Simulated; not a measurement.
# Lattice vibrations of BaMoO₃ along high-symmetry lines

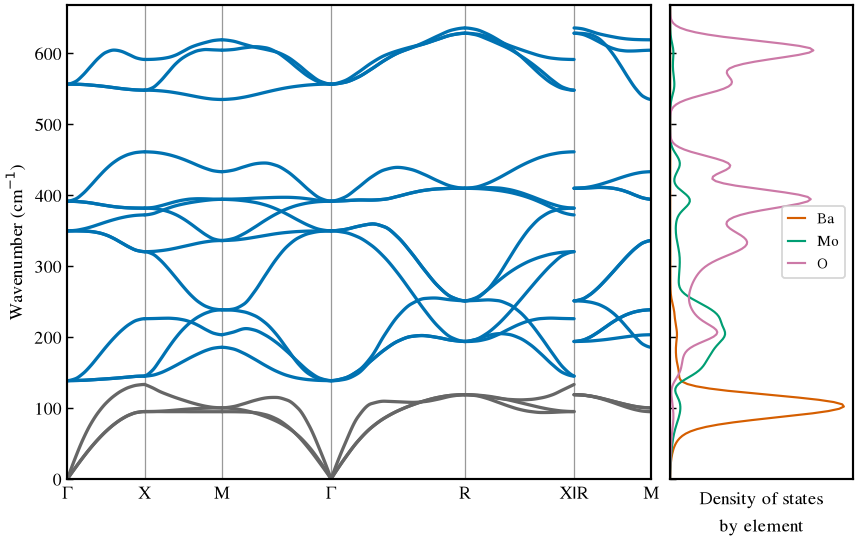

BaMoO₃ in the cubic space group Pm3̄m; a = 4.010 Å. Frequencies computed with PBEsol by linear response on a 4 × 4 × 4 mesh of wavevectors, at the computed lattice constants. Acoustic and optical branches have colours of their own. The density of states is smoothed a little.

The primitive cell holds five atoms, which makes 15 branches: three acoustic ones and 12 optical ones. The highest frequency on these lines is 636 cm⁻¹, at R. A gap from 461 to 535 cm⁻¹ parts the lower 12 branches from the upper 3. Half of the modes lie below 324 cm⁻¹. Along Γ–X, for example, the two lowest branches coincide: they are the transverse acoustic pair, which reaches 94.8 cm⁻¹ at X. The slopes of the acoustic branches next to Γ give speeds of sound towards X of 3.7 km/s for the two transverse waves and 7.0 km/s for the longitudinal one.

The structure is taken as given: this run doesn't tell whether it is the form that the compound takes at room conditions.

Measured cost: 41 min on 4 threads of Arm Neoverse V1, shared host (DFPT phonons, PBEsol, BaMoO3, 5 atoms, k-mesh 12×12×12, cutoff 420 eV, q-mesh 4×4×4).
